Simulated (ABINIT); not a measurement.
## CaF2 (Fluorite): G0W0 in ABINIT against the plane-wave cutoff

Wanted: the cheapest plane-wave cutoff that holds the gap of CaF2 (Fluorite).

Program: ABINIT 10.8.3. Level of theory: PBE and many-body steps on it, plane waves. Results are calculated unless marked as measured.

## (1) Set-up

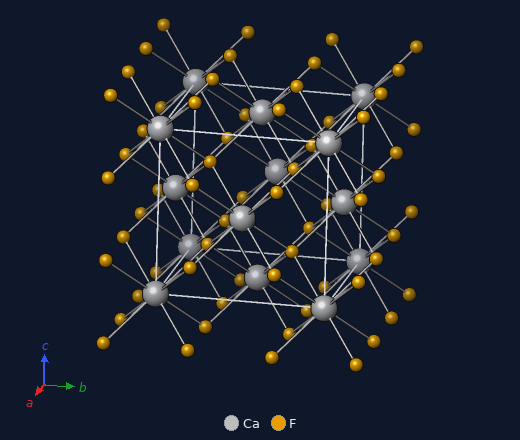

Start, viewed slightly off an axis; calcium light grey, fluorine orange. This picture shows the conventional cell, with its axes. Some periodic images of atoms are drawn too.

The cell and positions come from the Crystallography Open Database and are kept as given unless a step says otherwise.

## (2) Empty states on the mesh, 4×4×4 mesh, 281 bands

This step: ABINIT 10.8.3; DFT, PBE, plane waves, norm-conserving pseudopotentials.

The sums over transitions need many empty states on a uniform mesh; this step solves for them.

run.abi

```
acell 3*1.0 Angstrom
rprim 
  0.000000000000 2.731000000000 2.731000000000
  2.731000000000 0.000000000000 2.731000000000
  2.731000000000 2.731000000000 -0.000000000000
ntypat 2
znucl 20 9
natom 3
typat 1 2 2
xred 
  0.000000000000 0.000000000000 0.000000000000
  0.250000000000 0.250000000000 0.250000000000
  0.750000000000 0.750000000000 0.750000000000
pp_dirpath "pseudos"
pseudos "Ca.upf, F.upf"
ecut 36
ngkpt 4 4 4
nshiftk 1
shiftk 0 0 0
kptopt 1
chksymbreak 0
irdden 1
istwfk *1
nband 281
prtvol 0
optdriver 6
gwr_task "HDIAGO"
paral_kgb 0
occopt 1
indata_prefix "in"
outdata_prefix "out"
tmpdata_prefix "tmp"
```

On the command line:

```
$ OMP_NUM_THREADS=1 mpirun -n 8 abinit run.abi > log
```

Numbers of over 12 decimals in the logs are rounded to 6 here.

The log of the run:

```text
.Version 10.8.3 of ABINIT. v10.8.2 released Aug 2026.

 Symmetries : space group Fm -3 m (#225); Bravais cF (face-center cubic)
[... echo of the input left out ...]
== DATASET  1 ==================================================================
-   mpi_nproc: 8, omp_nthreads: 1 (-1 if OMP is not activated)

--- !DatasetInfo
iteration_state: {dtset: 1, }
dimensions: {natom: 3, nkpt: 8, mband: 281, nsppol: 1, nspinor: 1, nspden: 1, mpw: 2874, }
cutoff_energies: {ecut:  36.0, pawecutdg:  -1.0, }
[...]
Indirect band gap semiconductor
 Fundamental gap:     7.332 (eV)
   VBM:     1.210 (eV) at k: [ 5.0000E-01,  5.0000E-01,  0.0000E+00]
   CBM:     8.542 (eV) at k: [ 0.0000E+00,  0.0000E+00,  0.0000E+00]
 Direct gap:         7.585 (eV) at k: [ 0.0000E+00,  0.0000E+00,  0.0000E+00]

== END DATASET(S) ==============================================================
================================================================================

 -outvars: echo values of variables after computation  --------
           etotal      0.0000000000E+00
            nband         281
             nkpt           8
          spgroup         225
 [... the other variables as echoed above ...]

 Calculation completed.
```

Run time: 18 s. Hardware: 8 MPI ranks of Arm Neoverse V2, shared host; peak memory 4 GiB.

This step gave:

```yaml
gap: 7.332 eV
k_of_the_valence_top: 0.5, 0.5, 0
k_of_the_conduction_bottom: 0, 0, 0
least_direct_gap: 7.585 eV
k_points_computed: 8
lowest_point_of_the_top_converged_band_above_the_valence_top: 191.1024 eV
```

On this mesh the gap is 7.332 eV.

The density comes from a self-consistent run that is not shown.

## (3) Empty states on the mesh, 4×4×4 mesh, 86 bands

Changes to run.abi since step 2:

```diff
@@ -15,3 +15,3 @@
 pseudos "Ca.upf, F.upf"
-ecut 36
+ecut 22
 ngkpt 4 4 4
@@ -23,3 +23,3 @@
 istwfk *1
-nband 281
+nband 86
 prtvol 0
```

The log of the run:

```text
[banner, memory and clock lines left out]
.Version 10.8.3 of ABINIT. v10.8.2 released Aug 2026.

 Symmetries : space group Fm -3 m (#225); Bravais cF (face-center cubic)
[... echo of the input left out ...]
== DATASET  1 ==================================================================
-   mpi_nproc: 8, omp_nthreads: 1 (-1 if OMP is not activated)

--- !DatasetInfo
iteration_state: {dtset: 1, }
dimensions: {natom: 3, nkpt: 8, mband: 86, nsppol: 1, nspinor: 1, nspden: 1, mpw: 1363, }
cutoff_energies: {ecut:  22.0, pawecutdg:  -1.0, }
[...]
Integrated=    2.4000E+01

 === KS gaps after direct diagonalization ===
 Indirect band gap semiconductor
 Fundamental gap:     7.303 (eV)
   VBM:     1.143 (eV) at k: [ 5.0000E-01,  5.0000E-01,  0.0000E+00]
   CBM:     8.446 (eV) at k: [ 0.0000E+00,  0.0000E+00,  0.0000E+00]
 Direct gap:         7.534 (eV) at k: [ 0.0000E+00,  0.0000E+00,  0.0000E+00]

== END DATASET(S) ==============================================================

 -outvars: echo values of variables after computation  --------
           etotal      0.0000000000E+00
            nband          86
             nkpt           8
          spgroup         225
 [... the other variables as echoed above ...]

 Calculation completed.
```

Elapsed: 4.4 s, on 8 MPI ranks; peak memory 1.2 GiB.

This step gave:

```
gap                                                           : 7.303 eV
k of the valence top                                          : 0.5, 0.5, 0
k of the conduction bottom                                    : 0, 0, 0
least direct gap                                              : 7.534 eV
k points computed                                             : 8
lowest point of the top converged band, above the valence top : 74.0152 eV
```

On this mesh the gap is 7.303 eV.

## (4) Empty states on the mesh, 4×4×4 mesh, 86 bands

Changes to run.abi since step 3:

```diff
@@ -15,3 +15,3 @@
 pseudos "Ca.upf, F.upf"
-ecut 22
+ecut 29
 ngkpt 4 4 4
```

The log of the run:

```text
[banner, memory and clock lines left out]
.Version 10.8.3 of ABINIT. v10.8.2 released Aug 2026.

 Symmetries : space group Fm -3 m (#225); Bravais cF (face-center cubic)
[... echo of the input left out ...]
== DATASET  1 ==================================================================
-   mpi_nproc: 8, omp_nthreads: 1 (-1 if OMP is not activated)

--- !DatasetInfo
iteration_state: {dtset: 1, }
dimensions: {natom: 3, nkpt: 8, mband: 86, nsppol: 1, nspinor: 1, nspden: 1, mpw: 2085, }
cutoff_energies: {ecut:  29.0, pawecutdg:  -1.0, }
[...]
Integrated=    2.4000E+01

 === KS gaps after direct diagonalization ===
 Indirect band gap semiconductor
 Fundamental gap:     7.330 (eV)
   VBM:     1.199 (eV) at k: [ 5.0000E-01,  5.0000E-01,  0.0000E+00]
   CBM:     8.529 (eV) at k: [ 0.0000E+00,  0.0000E+00,  0.0000E+00]
 Direct gap:         7.581 (eV) at k: [ 0.0000E+00,  0.0000E+00,  0.0000E+00]

== END DATASET(S) ==============================================================

 -outvars: echo values of variables after computation  --------
           etotal      0.0000000000E+00
            nband          86
             nkpt           8
          spgroup         225
 [... the other variables as echoed above ...]

 Calculation completed.
```

Wall time 7.8 s (8 MPI ranks); peak memory 2.3 GiB; 62 s of CPU time.

Numbers from this step:

```
gap                                                           : 7.330 eV
k of the valence top                                          : 0.5, 0.5, 0
k of the conduction bottom                                    : 0, 0, 0
least direct gap                                              : 7.581 eV
k points computed                                             : 8
lowest point of the top converged band, above the valence top : 73.7703 eV
```

On this mesh the gap is 7.330 eV.

## (5) Empty states on the mesh, 4×4×4 mesh, 84 bands

Changes to run.abi since step 4:

```diff
@@ -15,3 +15,3 @@
 pseudos "Ca.upf, F.upf"
-ecut 29
+ecut 45
 ngkpt 4 4 4
@@ -21,10 +21,10 @@
 chksymbreak 0
+iscf -2
 irdden 1
 istwfk *1
-nband 86
+nband 84
+nbdbuf 6
+tolwfr 1e-09
+nstep 60
 prtvol 0
-optdriver 6
-gwr_task "HDIAGO"
-paral_kgb 0
-occopt 1
 indata_prefix "in"
```

The log of the run:

```text
.Version 10.8.3 of ABINIT. v10.8.2 released Aug 2026.

 Symmetries : space group Fm -3 m (#225); Bravais cF (face-center cubic)
[... echo of the input left out ...]
== DATASET  1 ==================================================================
-   mpi_nproc: 8, omp_nthreads: 1 (-1 if OMP is not activated)

--- !DatasetInfo
iteration_state: {dtset: 1, }
dimensions: {natom: 3, nkpt: 8, mband: 84, nsppol: 1, nspinor: 1, nspden: 1, mpw: 3996, }
cutoff_energies: {ecut:  45.0, pawecutdg:  -1.0, }
[...]
2.29408    2.31118    2.31118    2.60368    2.60368    2.60368    2.62399    2.62399
   2.62399    2.73154    2.73154    2.75418    2.87144    2.87144    2.87144    2.93299
   3.01165    3.01165    3.01165    3.17537
 prteigrs : prtvol=0 or 1, do not print more k-points.

== END DATASET(S) ==============================================================
================================================================================

 -outvars: echo values of variables after computation  --------
            nband          84
             nkpt           8
          spgroup         225
 [... the other variables as echoed above ...]

 Calculation completed.
```

Run time: 9.6 s. Hardware: 8 MPI ranks; peak memory 0.57 GiB; 76 s of CPU time.

This step gave:

```
gap                                                           : 7.331 eV
k of the valence top                                          : 0.5, 0.5, 0
k of the conduction bottom                                    : 0, 0, 0
least direct gap                                              : 7.585 eV
k points computed                                             : 8
lowest point of the top converged band, above the valence top : 73.7173 eV
```

On this mesh the gap is 7.331 eV.

## (6) Screening, 4×4×4 mesh, 78 bands, screening to 163.3 eV

The RPA dielectric matrix is built and inverted for each q.

This step: RPA screening on PBE, plane waves, norm-conserving pseudopotentials.

Changes to run.abi since step 5:

```diff
@@ -15,3 +15,3 @@
 pseudos "Ca.upf, F.upf"
-ecut 45
+ecut 22
 ngkpt 4 4 4
@@ -21,10 +21,11 @@
 chksymbreak 0
-iscf -2
-irdden 1
 istwfk *1
-nband 84
-nbdbuf 6
-tolwfr 1e-09
-nstep 60
-prtvol 0
+occopt 1
+irdwfk 1
+optdriver 3
+nband 78
+ecuteps 6
+inclvkb 2
+awtr 1
+symchi 1
 indata_prefix "in"
```

The log of the run:

```text
.Version 10.8.3 of ABINIT. v10.8.2 released Aug 2026.

 Symmetries : space group Fm -3 m (#225); Bravais cF (face-center cubic)
[... echo of the input left out ...]
== DATASET  1 ==================================================================
-   mpi_nproc: 8, omp_nthreads: 1 (-1 if OMP is not activated)

--- !DatasetInfo
iteration_state: {dtset: 1, }
dimensions: {natom: 3, nkpt: 8, mband: 78, nsppol: 1, nspinor: 1, nspden: 1, mpw: 1363, }
cutoff_energies: {ecut:  22.0, pawecutdg:  -1.0, }
electrons: {nelect:   2.40000000E+01, charge:   0.00000000E+00, occopt:   1.00000000E+00, tsmear:   1.00000000E-02, }

 SCREENING: Calculation of the susceptibility and dielectric matrices

 Based on a program developped by R.W. Godby, V. Olevano, G. Onida, and L. Reining.
 Incorporated in ABINIT by V. Olevano, G.-M. Rignanese, and M. Torrent.
.Using double precision arithmetic ; gwpc =  8

[... cell and pseudopotentials left out ...]
--------------------------------------------------------------------------------

 ==== K-mesh for the wavefunctions ====
 Number of points in the irreducible wedge :     8
[... list of points left out ...]
 Together with 48 symmetry operations and time-reversal symmetry
 yields    64 points in the full Brillouin Zone.

 ==== Q-mesh for the screening function ====
 Number of points in the irreducible wedge :     8
[... list of points left out ...]
 Together with 48 symmetry operations and time-reversal symmetry
 yields    64 points in the full Brillouin Zone.

 setmesh: FFT mesh size selected  =    24x   24x   24
          total number of points  =        13824

 vcoul_init : cutoff-mode = AUXILIARY_FUNCTION
 q-points for optical limit:   1
     1)      0.000010    0.000020    0.000030

- screening: taking advantage of time-reversal symmetry
- Maximum band index for partially occupied states nbvw = 12
- Remaining bands to be divided among processors   nbcw = 66
- Number of bands treated by each node ~8

 Number of electrons calculated from density =   24.0000; Expected =   24.0000
 average of density, n =  0.087301
 r_s =    1.3984
 omega_plasma =   28.5013 [eV]

 calculating chi0 at frequencies [eV] :
  1    0.000000E+00    0.000000E+00
  2    0.000000E+00    2.850135E+01

--------------------------------------------------------------------------------
  q-point number  1        q = ( 0.000000, 0.000000, 0.000000) [r.l.u.]
--------------------------------------------------------------------------------
[... chi0 elements left out ...]
 For q-point:  0.000010 0.000020 0.000030
  dielectric constant =   2.1871
  dielectric constant without local fields =   2.3688

  Average fulfillment of the sum rule on Im[epsilon] for q-point    1 :     54.51  [%]
[... wings left out ...]
  q-point number  2        q = ( 0.250000, 0.000000, 0.000000) [r.l.u.]
--------------------------------------------------------------------------------
[... chi0 elements left out ...]
  Average fulfillment of the sum rule on Im[epsilon] for q-point    2 :     66.84  [%]

 [... 6 further q-points ...]
```

Wall time 6.5 s (8 MPI ranks); peak memory 0.85 GiB.

This step gave:

| Quantity | Value |
| --- | --- |
| ε∞ with local fields, on this mesh, along the program's q direction | 2.187 |
| the same without local fields | 2.369 |
| plasma frequency | 28.50 eV |
| plane waves in the screening matrix | 181 |

Local fields lower ε∞ by 8 %. On a Γ-centred mesh this coarse the value itself is usually too large, while a short band sum pulls it down.

## (7) 22 Ha

This step: G0W0 on PBE, plane waves, norm-conserving pseudopotentials.

Changes to run.abi since step 6:

```diff
@@ -24,8 +24,17 @@
 irdwfk 1
-optdriver 3
+optdriver 4
 nband 78
+gwcalctyp 0
+ecutsigx 22
+symsigma 1
+nkptgw 2
+kptgw 
+  0.5000000000 0.5000000000 0.0000000000
+  0.0000000000 0.0000000000 0.0000000000
+bdgw 
+  10 14
+  10 15
 ecuteps 6
-inclvkb 2
-awtr 1
-symchi 1
+irdscr 1
+ppmodel 1
 indata_prefix "in"
```

The log of the run:

```text
.Version 10.8.3 of ABINIT. v10.8.2 released Aug 2026.

 Symmetries : space group Fm -3 m (#225); Bravais cF (face-center cubic)
[... echo of the input left out ...]
== DATASET  1 ==================================================================
-   mpi_nproc: 8, omp_nthreads: 1 (-1 if OMP is not activated)

--- !DatasetInfo
iteration_state: {dtset: 1, }
dimensions: {natom: 3, nkpt: 8, mband: 78, nsppol: 1, nspinor: 1, nspden: 1, mpw: 1363, }
cutoff_energies: {ecut:  22.0, pawecutdg:  -1.0, }
electrons: {nelect:   2.40000000E+01, charge:   0.00000000E+00, occopt:   1.00000000E+00, tsmear:   1.00000000E-02, }

 SIGMA: Calculation of the GW corrections

 Based on a program developped by R.W. Godby, V. Olevano, G. Onida, and L. Reining.
 Incorporated in ABINIT by V. Olevano, G.-M. Rignanese, and M. Torrent.
.Using double precision arithmetic ; gwpc =  8

[... cell and pseudopotentials left out ...]
--------------------------------------------------------------------------------

 ==== K-mesh for the wavefunctions ====
 Number of points in the irreducible wedge :     8
[... list of points left out ...]
 Together with 48 symmetry operations and time-reversal symmetry
 yields    64 points in the full Brillouin Zone.

 ==== Q-mesh for screening function ====
 Number of points in the irreducible wedge :     8
[... list of points left out ...]
 Together with 48 symmetry operations and time-reversal symmetry
 yields    64 points in the full Brillouin Zone.

 vcoul_init : cutoff-mode = AUXILIARY_FUNCTION
 q-points for optical limit:   1
     1)      0.000010    0.000020    0.000030
 setmesh: FFT mesh size selected  =    32x   32x   32
          total number of points  =        32768

 Number of electrons calculated from density =   24.0000; Expected =   24.0000
 average of density, n =  0.087301
 r_s =    1.3984
 omega_plasma =   28.5013 [eV]

 === KS Band Gaps ===
  >>>> For spin  1
   Minimum direct gap =   7.5339 [eV], located at k-point      :   0.0000  0.0000  0.0000
   Fundamental gap    =   7.3029 [eV], Top of valence bands at :   0.5000  0.5000  0.0000
                                       Bottom of conduction at :   0.0000  0.0000  0.0000
 SIGMA fundamental parameters:
 PLASMON POLE MODEL  1
 number of plane-waves for SigmaX                 1363
 number of plane-waves for SigmaC and W            181
 number of plane-waves for wavefunctions          1363
 number of bands                                    78
 number of independent spin polarizations            1
 number of spinorial components                      1
 number of k-points in IBZ                           8
 number of q-points in IBZ                           8
 number of symmetry operations                      48
 number of k-points in BZ                           64
 number of q-points in BZ                           64
 number of frequencies for dSigma/dE                 9
 frequency step for dSigma/dE [eV]                0.25
 number of omega for Sigma on real axis              0
 max omega for Sigma on real axis  [eV]           0.00
 zcut for avoiding poles [eV]                     0.10

 EPSILON^-1 parameters (SCR file):
 dimension of the eps^-1 matrix on file            181
 dimension of the eps^-1 matrix used               181
 number of plane-waves for wavefunctions          1363
 number of bands                                    78
 number of q-points in IBZ                           8
 number of frequencies                               2
 number of real frequencies                          1
 number of imag frequencies                          1

 matrix elements of self-energy operator (all in [eV])

 Perturbative Calculation

--- !SelfEnergy_ee
iteration_state: {dtset: 1, }
kpoint     : [   0.500,    0.500,    0.000, ]
spin       : 1
KS_gap     :    8.275
QP_gap     :   12.596
Delta_QP_KS:    4.321
data: !SigmaeeData |
     Band     E0 <VxcDFT>   SigX SigC(E0)      Z dSigC/dE  Sig(E)    E-E0       E
       10   0.801 -22.433 -29.774   5.044   0.820  -0.220 -24.317  -1.884  -1.082
       11   0.802 -22.434 -29.774   5.044   0.820  -0.220 -24.317  -1.883  -1.082
       12   1.143 -23.038 -30.393   5.134   0.819  -0.221 -24.858  -1.820  -0.677
       13   9.418 -13.223  -7.289  -3.089   0.879  -0.138 -10.722   2.501  11.919
       14  10.776 -15.771  -8.304  -3.592   0.875  -0.143 -12.380   3.391  14.168

--- !SelfEnergy_ee
iteration_state: {dtset: 1, }
kpoint     : [   0.000,    0.000,    0.000, ]
spin       : 1
KS_gap     :    7.534
QP_gap     :   10.460
Delta_QP_KS:    2.926
data: !SigmaeeData |
     Band     E0 <VxcDFT>   SigX SigC(E0)      Z dSigC/dE  Sig(E)    E-E0       E
       10   0.912 -22.593 -29.980   5.068   0.820  -0.219 -24.495  -1.902  -0.990
       11   0.912 -22.593 -29.980   5.068   0.820  -0.219 -24.495  -1.902  -0.990
       12   0.912 -22.593 -29.980   5.068   0.820  -0.219 -24.495  -1.902  -0.990
       13   8.446  -9.237  -5.024  -3.065   0.892  -0.121  -8.212   1.024   9.470
       14  10.467 -14.684  -7.209  -3.661   0.877  -0.140 -11.339   3.344  13.811
       15  10.467 -14.684  -7.209  -3.661   0.877  -0.140 -11.339   3.344  13.811

== END DATASET(S) ==============================================================
================================================================================

 -outvars: echo values of variables after computation  --------
           etotal      0.0000000000E+00
            nband          78
             nkpt           8
          spgroup         225
 [... the other variables as echoed above ...]

 Calculation completed.
```

Elapsed: 3.3 s, on 8 MPI ranks; peak memory 0.84 GiB.

This step gave:

```yaml
g0w0_gap_on_the_points_computed: 10.15 eV
starting_gap_on_the_mesh: 7.303 eV
k_of_the_valence_top: 0.5, 0.5, 0
k_of_the_conduction_bottom: 0, 0, 0
z_at_the_valence_top: 0.819
z_at_the_conduction_bottom: 0.892
least_direct_g0w0_gap_on_the_computed_points: 10.46 eV
```

[end of part 1 of 2]

[Paths, hosts, dates, memory and timing lines, banners, echoed tables and standing remarks are left out of the program output.]

[Logs are printed without paths, hosts, clocks, repeated set-up lines and the standing remarks that a program may print on its own settings, such as how far it seeks lower states.]

[Runs of the session that timed out or met a known fault of the program may be left out.]

[Hosts, paths, dates, database ids (printed as entryN), source tags and the programs' standing remarks are cut or masked in the printed files.]

[G0W0 gaps are taken among the corrected bands and points alone; a level outside them can change the order at an edge.]

[Where the unnamed code stands beside ABINIT at settings called matched, ABINIT's density can come from a denser mesh and the files from another edition; pairs whose starting gaps differed by over 0.03 eV were left out, so agreement reads better than it is.]
